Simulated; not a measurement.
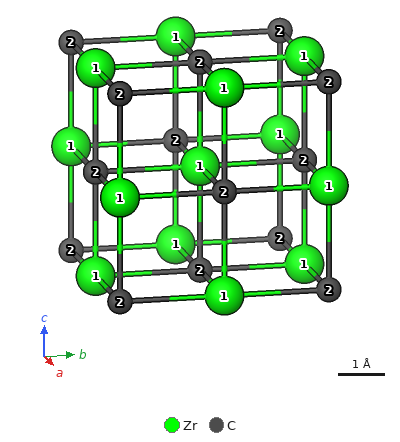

The input geometry (ball-and-stick view of the cell 4 times as large as that of the calculation, set on its symmetry axes, seen slightly off an axis; atoms are numbered from 1 in the order of the input). An atom can appear more than once, as a periodic image.

# ZrC: geometry relaxation

- system: ZrC (Fm-3m, 2 atoms in the cell)
- method: DFT PBE+D3(BJ), scalar-relativistic, plane waves, PAW, no spin polarisation

The structure derives from an entry of the Crystallography Open Database. It belongs to a series of runs on one base structure; here: relaxed again under DFT PBE+D3(BJ), scalar-relativistic, plane waves, PAW. Figures and captions count atoms from 1; the log counts them from 0 in places.

## Input
```yaml
crystal:
  lattice:
    - [0.0, 2.3543976075, 2.3543976075]
    - [2.3543976075, 0.0, 2.3543976075]
    - [2.3543976075, 2.3543976075, 0.0]
  atoms:
    - { symbol: Zr, position: [0.5, 0.5, 0.5] }
    - { symbol: C, position: [0.0, 0.0, 0.0] }
basis:
  ecutwfc: 420
kpoints:
  mp_grid: { grid: [16, 16, 16] }
hamiltonian:
  xc: pbe
  dispersion: d3bj
scf:
  occupations: { method: gaussian, width: 0.1 }
output:
  forces: true
  stress: true
  eigenvalues: true
relax:
  adjacent_minimum: "off"
  f_tol: 0.005
  max_steps: 50
  cell: { stress_tol: 0.05 }
```

Hardware: 1 thread of Arm Neoverse V1, 24 GiB of memory available, shared host.

Command:
```bash
dft run input.yaml --threads 1 --pin off --max-ram 2560MiB --backend cpu --events-out ev --progress --plain --runs-dir out
```

## The program's output
```
Engine: dft, aarch64-unknown-linux-gnu
Pseudopotentials: kind: paw
Pseudopotential: Zr, paw, valence charge 12, recommended cutoff 420 eV (normal), Zr.paw
Pseudopotential: C, paw, valence charge 4, recommended cutoff 420 eV (normal), C.paw
Functional definition: PBE
  parameter kappa = 0.804
  parameter beta = 0.06672455060314922
  exchange = pbe_x(kappa = kappa, mu = beta*pi^2/3)
  correlation = pbe_c(beta = beta)
Crystal: 2 atoms, lattice volume = 26.102 Å³
Basis set: ecut = 420 eV, 531 PW (Γ), exchange–correlation on 48×48×48 points (8 copies of the dense FFT grid, shifted against one another)
Bands: 12, of which v1, the nominal top of the filled ones, is band 8 counted from 1 (7 counted from 0)
Symmetry: 48 space group operations
Space group: Fm-3m (ITA 225), of the structure as read, at distance tolerance 3.0e-5 Å
k-points: 145 of 4096
Non-local potential: Zr, projectors of the file, l = 0: 3, l = 1: 2, l = 2: 2, l = 3: 2
Non-local potential: C, projectors of the file, l = 0: 2, l = 1: 2, l = 2: 1
PAW form: soft (Blöchl's): semilocal exchange-correlation on the pseudo side does not see the compensation charge
PAW one-centre angular grid: Zr, 590 points (default); XC on 64 Gauss nodes
PAW one-centre angular grid: C, 110 points (default); XC on 64 Gauss nodes
Initial density: superposition of atomic densities (neutral atoms: chi_scale 0, normalization atom), corrected by the library's trained network
Initial wavefunctions: pseudopotential atomic-orbital guess
Functional: x = pbe(κ = 0.804, μ = 0.2195149727645171), c = pbe(β = 0.06672455060314922)
SCF iter   1: F=—  HF=-4437.291644 eV  |F-HF|=—  |Δ(HF+E_count)|=         —  Δρ=1.44e-3  dr2=5.30e-4  ethr=1.77e-3  ⟨swp⟩=5.0  Hψ=8718  notcnv=0
preconditioner: auto → none  [metal: Δε(μ)=0.057 eV  Ē_g=17.970 eV  σ=0.100 eV  W_gap=0.29  n_scr=8 (ndim 8)  ℏωp=27.2 eV  f_vac=0.000  D(μ)=0.39/eV (n_scr^D=0)  sad-step TF]
SCF iter   2: F=—  HF=-4437.291310 eV  |F-HF|=—  |Δ(HF+E_count)|=   3.34e-4  Δρ=8.32e-4  dr2=1.94e-4  ethr=3.31e-6  ⟨swp⟩=2.3  Hψ=3846  notcnv=0
SCF iter   3: F=—  HF=-4437.291302 eV  |F-HF|=—  |Δ(HF+E_count)|=   7.70e-6  Δρ=2.54e-4  dr2=1.45e-5  ethr=1.22e-6  ⟨swp⟩=2.0  Hψ=2213  notcnv=0
SCF iter   4: F=—  HF=-4437.291295 eV  |F-HF|=—  |Δ(HF+E_count)|=   7.18e-6  Δρ=8.61e-5  dr2=1.63e-6  ethr=9.04e-8  ⟨swp⟩=2.2  Hψ=2814  notcnv=0
iter 5 did not close the SCF: its close was put off for the readings that it lacked (scf_convergence_deferred on its scf_iter line)
SCF iter   5: F=-4437.291295 eV  HF=-4437.291295 eV  |F-HF|=3.48e-9  |Δ(HF+E_count)|=   5.44e-7  Δρ=9.83e-6  dr2=1.16e-8  ethr=1.02e-8  ⟨swp⟩=2.0  Hψ=2878  notcnv=0
SCF iter   6: F=-4437.291295 eV  HF=-4437.291295 eV  |F-HF|=2.31e-9  |Δ(HF+E_count)|=   8.49e-9  Δρ=4.51e-6  dr2=3.19e-9  ethr=7.25e-11  ⟨swp⟩=2.0  Hψ=5525  notcnv=0
SCF 1 converged in 6 iterations: F = -4437.291295 eV  dr2 = 3.19e-9
  greatest PAW one-centre occupation: 0.996 electrons in one spin orbital (limit 2), on the Zr atom at site 0 (counted from 0), in its partial waves of l = 0
relax step   1: F+E_penalty+E_count = -4437.29129478 eV  Δ(F+E_penalty+E_count) = +0.000e0 eV  max|allowed force component| = 1.939e-29 eV/Å  Δτ_max = 0.0000 Å  P = -5.116 GPa  Ω = 26.102 Å³  (6 SCF iters, dr2 threshold 1.00e-7 eV, accepted)
Crystal: 2 atoms, lattice volume = 24.985 Å³
Initial density: handed on by an earlier stage of this run
Initial wavefunctions: those handed on with the density
iter 1 solved again at ethr=8.62e-5 eV; its pass at ethr=3.10e-3 eV (dr2=1.38e-2 eV) is discarded
SCF iter   1: F=—  HF=-4437.297390 eV  |F-HF|=—  |Δ(HF+E_count)|=         —  Δρ=6.65e-3  dr2=1.42e-2  ethr=8.62e-5  ⟨swp⟩=1.0  Hψ=12317  notcnv=0
preconditioner: auto → none  [metal: Δε(μ)=0.033 eV  Ē_g=18.179 eV  σ=0.100 eV  W_gap=0.19  n_scr=8 (ndim 8)  ℏωp=27.8 eV  f_vac=0.000  D(μ)=0.35/eV (n_scr^D=0)]
SCF iter   2: F=—  HF=-4437.294418 eV  |F-HF|=—  |Δ(HF+E_count)|=   2.97e-3  Δρ=1.95e-3  dr2=1.32e-3  ethr=8.62e-5  ⟨swp⟩=2.1  Hψ=2056  notcnv=0
SCF iter   3: F=—  HF=-4437.294130 eV  |F-HF|=—  |Δ(HF+E_count)|=   2.87e-4  Δρ=2.44e-4  dr2=1.37e-5  ethr=8.23e-6  ⟨swp⟩=2.0  Hψ=2138  notcnv=0
SCF iter   4: F=—  HF=-4437.294131 eV  |F-HF|=—  |Δ(HF+E_count)|=   8.88e-8  Δρ=4.03e-5  dr2=1.64e-7  ethr=8.59e-8  ⟨swp⟩=2.8  Hψ=2818  notcnv=0
iter 5 did not close the SCF: its close was put off for the readings that it lacked (scf_convergence_deferred on its scf_iter line)
SCF iter   5: F=-4437.294131 eV  HF=-4437.294131 eV  |F-HF|=1.67e-9  |Δ(HF+E_count)|=   1.57e-7  Δρ=3.45e-6  dr2=2.70e-9  ethr=1.02e-9  ⟨swp⟩=2.2  Hψ=2919  notcnv=0
SCF iter   6: F=-4437.294131 eV  HF=-4437.294131 eV  |F-HF|=2.36e-11  |Δ(HF+E_count)|=  2.26e-10  Δρ=4.71e-7  dr2=5.22e-11  ethr=1.69e-11  ⟨swp⟩=1.3  Hψ=5324  notcnv=0
SCF 2 converged in 6 iterations: F = -4437.294131 eV  dr2 = 5.22e-11
relax step   2: F+E_penalty+E_count = -4437.29413074 eV  Δ(F+E_penalty+E_count) = -2.836e-3 eV  max|allowed force component| = 7.560e-29 eV/Å  Δτ_max = 0.0000 Å  P = +5.080 GPa  Ω = 24.985 Å³  energy of the carried Pulay correction = +1.420e-3 eV  (6 SCF iters, dr2 threshold 2.00e-7 eV, accepted)
Crystal: 2 atoms, lattice volume = 25.529 Å³
iter 1 solved again at ethr=2.84e-5 eV; its pass at ethr=3.10e-3 eV (dr2=4.54e-3 eV) is discarded
SCF iter   1: F=—  HF=-4437.302477 eV  |F-HF|=—  |Δ(HF+E_count)|=         —  Δρ=3.34e-3  dr2=3.73e-3  ethr=2.84e-5  ⟨swp⟩=1.0  Hψ=11433  notcnv=0
preconditioner: auto → none  [metal: Δε(μ)=0.055 eV  Ē_g=18.065 eV  σ=0.100 eV  W_gap=0.30  n_scr=8 (ndim 8)  ℏωp=27.5 eV  f_vac=0.000  D(μ)=0.35/eV (n_scr^D=0)]
SCF iter   2: F=—  HF=-4437.301694 eV  |F-HF|=—  |Δ(HF+E_count)|=   7.82e-4  Δρ=9.63e-4  dr2=3.34e-4  ethr=2.33e-5  ⟨swp⟩=2.1  Hψ=2044  notcnv=0
SCF iter   3: F=—  HF=-4437.301619 eV  |F-HF|=—  |Δ(HF+E_count)|=   7.56e-5  Δρ=1.18e-4  dr2=3.17e-6  ethr=2.09e-6  ⟨swp⟩=2.0  Hψ=2107  notcnv=0
SCF iter   4: F=—  HF=-4437.301621 eV  |F-HF|=—  |Δ(HF+E_count)|=   2.23e-6  Δρ=2.27e-5  dr2=6.20e-8  ethr=1.98e-8  ⟨swp⟩=2.6  Hψ=2691  notcnv=0
iter 5 did not close the SCF: its close was put off for the readings that it lacked (scf_convergence_deferred on its scf_iter line)
SCF iter   5: F=-4437.301621 eV  HF=-4437.301621 eV  |F-HF|=1.70e-10  |Δ(HF+E_count)|=   5.48e-8  Δρ=1.24e-6  dr2=1.11e-10  ethr=3.87e-10  ⟨swp⟩=2.6  Hψ=2922  notcnv=0
SCF iter   6: F=-4437.301621 eV  HF=-4437.301621 eV  |F-HF|=1.82e-12  |Δ(HF+E_count)|=  1.65e-10  Δρ=1.08e-7  dr2=1.67e-12  ethr=1.00e-12  ⟨swp⟩=1.0  Hψ=4848  notcnv=0
SCF 3 converged in 6 iterations: F = -4437.301621 eV  dr2 = 1.67e-12
relax step   3: F+E_penalty+E_count = -4437.30162109 eV  Δ(F+E_penalty+E_count) = -7.490e-3 eV  max|allowed force component| = 6.409e-30 eV/Å  Δτ_max = 0.0000 Å  P = -0.166 GPa  Ω = 25.529 Å³  energy of the carried Pulay correction = +7.201e-4 eV  (6 SCF iters, dr2 threshold 2.00e-7 eV, accepted)
Crystal: 2 atoms, lattice volume = 25.511 Å³
iter 1 solved again at ethr=3.03e-8 eV; its pass at ethr=3.10e-3 eV (dr2=4.85e-6 eV) is discarded
SCF iter   1: F=—  HF=-4437.301654 eV  |F-HF|=—  |Δ(HF+E_count)|=         —  Δρ=1.08e-4  dr2=3.88e-6  ethr=3.03e-8  ⟨swp⟩=1.0  Hψ=10592  notcnv=0
preconditioner: auto → none  [metal: Δε(μ)=0.039 eV  Ē_g=18.074 eV  σ=0.100 eV  W_gap=0.21  n_scr=8 (ndim 8)  ℏωp=27.5 eV  f_vac=0.000  D(μ)=0.36/eV (n_scr^D=0)]
SCF iter   2: F=—  HF=-4437.301654 eV  |F-HF|=—  |Δ(HF+E_count)|=   5.65e-7  Δρ=3.13e-5  dr2=3.53e-7  ethr=2.43e-8  ⟨swp⟩=2.1  Hψ=2042  notcnv=0
iter 3 did not close the SCF: its close was put off for the readings that it lacked (scf_convergence_deferred on its scf_iter line)
SCF iter   3: F=-4437.301653 eV  HF=-4437.301653 eV  |F-HF|=1.01e-9  |Δ(HF+E_count)|=   7.98e-8  Δρ=3.92e-6  dr2=3.57e-9  ethr=2.20e-9  ⟨swp⟩=2.0  Hψ=2101  notcnv=0
iter 4 did not close the SCF: its close was put off for the readings that it lacked (scf_convergence_deferred on its scf_iter line)
SCF iter   4: F=-4437.301653 eV  HF=-4437.301653 eV  |F-HF|=5.09e-11  |Δ(HF+E_count)|=  2.27e-10  Δρ=7.43e-7  dr2=6.38e-11  ethr=2.23e-11  ⟨swp⟩=2.7  Hψ=2793  notcnv=0
iter 5 did not close the SCF: its close was put off for the readings that it lacked (scf_convergence_deferred on its scf_iter line)
SCF iter   5: F=-4437.301653 eV  HF=-4437.301653 eV  |F-HF|=0.00e0  |Δ(HF+E_count)|=  6.09e-11  Δρ=3.87e-8  dr2=1.04e-13  ethr=1.00e-12  ⟨swp⟩=1.3  Hψ=2075  notcnv=0
SCF iter   6: F=-4437.301653 eV  HF=-4437.301653 eV  |F-HF|=9.09e-13  |Δ(HF+E_count)|=    0.00e0  Δρ=1.08e-8  dr2=2.87e-14  ethr=1.00e-12  ⟨swp⟩=1.0  Hψ=4060  notcnv=0
SCF 4 converged in 6 iterations: F = -4437.301653 eV  dr2 = 2.87e-14
relax step   4: F+E_penalty+E_count = -4437.30165348 eV  Δ(F+E_penalty+E_count) = -3.239e-5 eV  max|allowed force component| = 5.423e-30 eV/Å  Δτ_max = 0.0000 Å  P = -0.001 GPa  Ω = 25.511 Å³  energy of the carried Pulay correction = +7.431e-4 eV  (6 SCF iters, dr2 threshold 6.93e-8 eV, accepted)
Initial wavefunctions: pseudopotential atomic-orbital guess (no wavefunctions were taken with the density)
iter 1 solved again at ethr=4.35e-8 eV; its pass at ethr=3.10e-3 eV (dr2=6.96e-6 eV) is discarded
SCF iter   1: F=—  HF=-4437.300990 eV  |F-HF|=—  |Δ(HF+E_count)|=         —  Δρ=7.53e-5  dr2=2.68e-7  ethr=4.35e-8  ⟨swp⟩=3.1  Hψ=13773  notcnv=0
preconditioner: auto → none  [metal: Δε(μ)=0.039 eV  Ē_g=18.074 eV  σ=0.100 eV  W_gap=0.22  n_scr=8 (ndim 8)  ℏωp=27.5 eV  f_vac=0.000  D(μ)=0.36/eV (n_scr^D=0)]
SCF iter   2: F=—  HF=-4437.300991 eV  |F-HF|=—  |Δ(HF+E_count)|=   9.67e-7  Δρ=3.66e-5  dr2=4.07e-8  ethr=1.68e-9  ⟨swp⟩=2.3  Hψ=2386  notcnv=0
SCF iter   3: F=—  HF=-4437.300991 eV  |F-HF|=—  |Δ(HF+E_count)|=   1.50e-7  Δρ=6.03e-6  dr2=1.05e-9  ethr=2.55e-10  ⟨swp⟩=2.0  Hψ=2343  notcnv=0
iter 4 did not close the SCF: its close was put off for the readings that it lacked (scf_convergence_deferred on its scf_iter line)
SCF iter   4: F=-4437.300991 eV  HF=-4437.300991 eV  |F-HF|=3.64e-12  |Δ(HF+E_count)|=   4.72e-9  Δρ=2.97e-7  dr2=7.01e-12  ethr=6.58e-12  ⟨swp⟩=2.0  Hψ=2336  notcnv=0
iter 5 did not close the SCF: its close was put off for the readings that it lacked (scf_convergence_deferred on its scf_iter line)
SCF iter   5: F=-4437.300991 eV  HF=-4437.300991 eV  |F-HF|=9.09e-13  |Δ(HF+E_count)|=  6.37e-12  Δρ=2.85e-8  dr2=1.34e-13  ethr=1.00e-12  ⟨swp⟩=1.0  Hψ=1740  notcnv=0
iter 6 did not close the SCF: its close was put off for the readings that it lacked (scf_convergence_deferred on its scf_iter line)
SCF iter   6: F=-4437.300991 eV  HF=-4437.300991 eV  |F-HF|=9.09e-13  |Δ(HF+E_count)|=  9.09e-13  Δρ=3.81e-9  dr2=1.78e-15  ethr=1.00e-12  ⟨swp⟩=1.0  Hψ=1740  notcnv=0
iter 7 did not close the SCF: its close was put off for the readings that it lacked (scf_convergence_deferred on its scf_iter line)
SCF iter   7: F=-4437.300991 eV  HF=-4437.300991 eV  |F-HF|=0.00e0  |Δ(HF+E_count)|=    0.00e0  Δρ=7.72e-10  dr2=9.53e-17  ethr=1.00e-12  ⟨swp⟩=1.0  Hψ=1740  notcnv=0
SCF iter   8: F=-4437.300991 eV  HF=-4437.300991 eV  |F-HF|=9.09e-13  |Δ(HF+E_count)|=    0.00e0  Δρ=1.35e-10  dr2=2.71e-18  ethr=1.00e-12  ⟨swp⟩=2.0  Hψ=5084  notcnv=0
SCF 5 converged in 8 iterations: F = -4437.300991 eV  dr2 = 2.71e-18
relax step   5: F+E_penalty+E_count = -4437.30099104 eV  Δ(F+E_penalty+E_count) = +6.624e-4 eV  max|allowed force component| = 1.660e-29 eV/Å  Δτ_max = 0.0000 Å  P = -0.042 GPa  Ω = 25.511 Å³  stress off target by 4.16e-2 GPa  SCF on the basis re-selected at this cell (its energy is not comparable with the rows above)  (8 SCF iters)
```

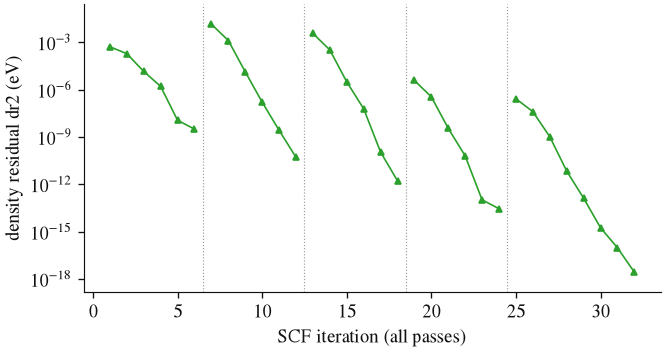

Convergence of the self-consistent field: density residual dr2 against the SCF iteration. The dotted lines part the SCF passes of the relaxation: geometry steps, rejected trials and re-solves on a re-selected basis. The 5 passes take 6 to 8 iterations each, 32 in all.

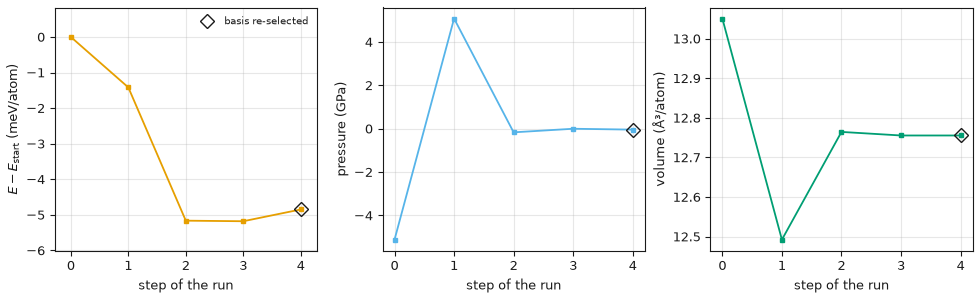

Progress of the relaxation, step by step (the first geometry is step 0 here and step 1 in the log).

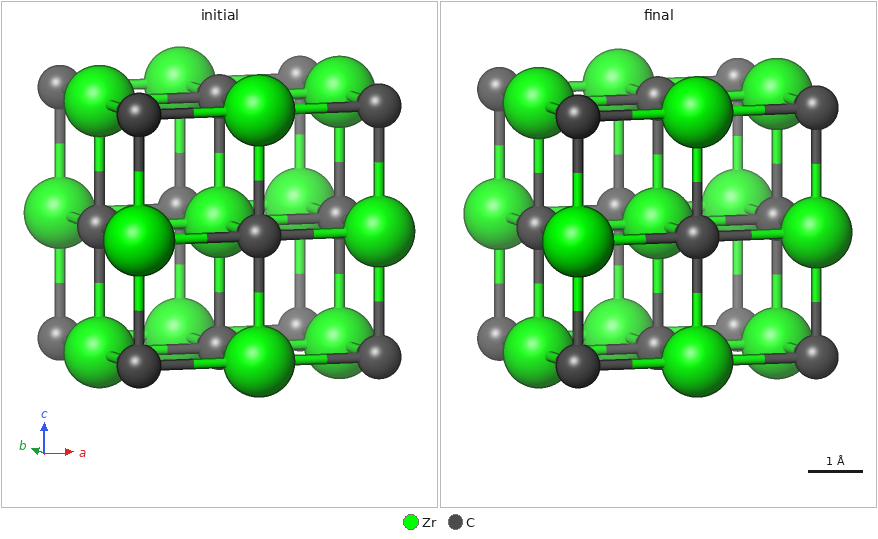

Before (left) and after (right) the relaxation, at one scale (ball-and-stick view of the cell 4 times as large as that of the calculation, set on its symmetry axes, seen slightly off an axis). The energy falls by 5.2 meV per atom in 3 geometry steps. All forces vanish by symmetry, so only the cell relaxes. Pressure: −5.12 GPa at the start and −0.04 GPa at the end. The atoms keep their places relative to the cell (all moves are under 0.005 Å). Cell: a = b = c 4.709 → 4.673 Å (−0.8 %). Volume −2.3 %. Among the contacts that change: Zr1–C2 2.354 → 2.336 Å. The space group stays Fm-3m (No. 225). A last SCF at the same geometry on a re-selected plane-wave basis shifts the energy by +0.3 meV per atom. (Atoms are counted from 1 in the order of the input.)

```
basis re-selected at this cell: Δ(F+E_penalty+E_count) = +6.624e-4 eV, ΔP = -0.040 GPa vs the last step (what re-selecting the basis moved, of the pressure what is left beyond the Pulay correction that the steps carried, after the strain that the cell walked since its last selection, with what the two solves' SCF thresholds leave and, on support functions, any second-order correction that the steps lacked; it is no measure of the basis error at this ecutwfc). This SCF's stress stands 4.16e-2 GPa from its target on what of the cell is left free (relax.cell.stress_tol is 5.00e-2 GPa) and its largest allowed force component is 1.66e-29 eV/Å (relax.f_tol is 5.00e-3 eV/Å): within both
SCF converged after 8 iterations
Free energy (F): -4437.300991 eV
Harris-Foulkes:  -4437.300991 eV  (|F-HF|=9.09e-13)
Internal energy: -4437.299184 eV  (E = F + TS)
E sigma→0 (E₀):  -4437.300087 eV
Entropy (-TS):   -0.001807 eV (-0.904 meV/atom)
Fermi energy:    15.151077 eV
--- Per-component energies (eV) ---
  E_band       = -43.721834
  E_kinetic    = 423.818033
  E_local      = -585.709063  (includes V_loc(G=0)·N_el)
  E_nonlocal   = 104.513494
  E_hartree    = 176.248320
  E_xc         = -211.839445
  E_vxc        = -253.320814  (∫ρ·V_xc dr)
  E_paw        = -3052.089065  (= ΣΔE_a)
  E_vpaw       = -85.520153  (= ΣTr[D̂ρ^β])
  E_aug_tail   = 0.000030  (compensation charges beyond the density's cutoff)
  E_ewald      = -1291.427073
  E_disp       = -0.814415  (pairwise vdW)
  E_smearing   = -0.001807  (= −TS)
  E_closure    = 0.000000  (closes the sum)
  Σ components = -4437.300991   (vs F -4437.300991, Δ=0.00e0)
--- Forces (eV/Å), atoms counted from 1 ---
  atom   1  Zr     0.00000000     0.00000000     0.00000000
  atom   2  C     -0.00000000    -0.00000000     0.00000000
  max |Σ_I F_I| component: 3.41e-29 eV/Å
--- Stress (GPa, compression-positive) ---
       -0.041625      -0.000000      -0.000000
       -0.000000      -0.041625      -0.000000
       -0.000000      -0.000000      -0.041625
  P = ⅓ Tr σ = -0.0416 GPa (-0.416 kbar)
--- Band table (eV; the first three rows and the last of 145) ---
  k-point 0: bands = ["-32.8669", "-10.5681", "-10.5681", "-10.5681", "3.7925", "16.1007", "16.1007", "16.1007", "16.2636", "16.2636", "16.2636", "18.0262"]
  k-point 1: bands = ["-32.8627", "-10.6057", "-10.5713", "-10.5713", "3.8845", "15.3502", "15.5502", "15.5502", "16.4812", "16.4812", "16.8098", "18.5474"]
  k-point 2: bands = ["-32.8509", "-10.7113", "-10.5804", "-10.5804", "4.1509", "14.3901", "14.7582", "14.7582", "16.7756", "16.7756", "17.2448", "19.6006"]
  k-point 144: bands = ["-32.7201", "-11.1130", "-11.1130", "-10.8949", "5.6630", "12.4822", "12.8135", "12.8135", "18.4989", "18.4989", "20.9633", "22.3677"]
--- Relaxed structure (4 steps of the walk, 4 accepted, 1 SCFs on fresh bases) ---
  F+E_penalty+E_count = -4437.30099104 eV   max|allowed force component| = 1.660e-29 eV/Å   (the final SCF, on the basis selected at the relaxed cell)
  cell:  # Å, volume = 25.5110 Å³
    - [1.574788419189802e-33, 2.336498912232907, 2.336498912232907]
    - [2.336498912232907, 2.6237682802206587e-33, 2.336498912232907]
    - [2.336498912232907, 2.336498912232907, 2.0664619643957126e-33]
  atoms:
    - { symbol: Zr, position: [0.5, 0.5, 0.5] }
    - { symbol: C, position: [1.02251736189788e-35, -7.242831313444712e-36, -2.1728493940343533e-35] }
```

## Trajectory as extended XYZ (Å, eV, eV/Å), 5 frames, from step=1 to step=5
```
2
Lattice="0.0000 2.3544 2.3544 2.3544 0.0000 2.3544 2.3544 2.3544 0.0000" Properties=species:S:1:pos:R:3:forces:R:3 step=1 energy=-4437.29129 pressure_GPa=-5.12
Zr    2.3544    2.3544    2.3544    0.0000   0.0000   0.0000
C     0.0000    0.0000    0.0000    0.0000   0.0000   0.0000
2
Lattice="0.0000 2.3203 2.3203 2.3203 0.0000 2.3203 2.3203 2.3203 0.0000" Properties=species:S:1:pos:R:3:forces:R:3 step=2 energy=-4437.29413 pressure_GPa=5.08
Zr    2.3203    2.3203    2.3203    0.0000   0.0000   0.0000
C     0.0000    0.0000    0.0000    0.0000   0.0000   0.0000
2
Lattice="0.0000 2.3370 2.3370 2.3370 0.0000 2.3370 2.3370 2.3370 0.0000" Properties=species:S:1:pos:R:3:forces:R:3 step=3 energy=-4437.30162 pressure_GPa=-0.17
Zr    2.3370    2.3370    2.3370    0.0000   0.0000   0.0000
C     0.0000    0.0000    0.0000    0.0000   0.0000   0.0000
2
Lattice="0.0000 2.3365 2.3365 2.3365 0.0000 2.3365 2.3365 2.3365 0.0000" Properties=species:S:1:pos:R:3:forces:R:3 step=4 energy=-4437.30165 pressure_GPa=-0.00
Zr    2.3365    2.3365    2.3365    0.0000   0.0000   0.0000
C     0.0000    0.0000    0.0000    0.0000   0.0000   0.0000
2
Lattice="0.0000 2.3365 2.3365 2.3365 0.0000 2.3365 2.3365 2.3365 0.0000" Properties=species:S:1:pos:R:3:forces:R:3 step=5 energy=-4437.30099 pressure_GPa=-0.04
Zr    2.3365    2.3365    2.3365    0.0000   0.0000   0.0000
C     0.0000    0.0000    0.0000    0.0000   0.0000   0.0000
```

## Summary

```csv
quantity,value
outcome,converged
space group (tolerance 0.01 Å),Fm-3m (225)
electrons treated,16
free energy,−4437.3010 eV
Fermi energy,15.151 eV
gap on the k-point mesh,none (metallic)
pressure,−0.04 GPa
final volume,25.51 Å³
largest force (length of the vector) at the end,under 0.001 eV/Å
final cell,"a = 3.304 Å, b = 3.304 Å, c = 3.304 Å, α = 60.00°, β = 60.00°, γ = 60.00°"
wall time,15 s
peak memory,0.35 GiB
```
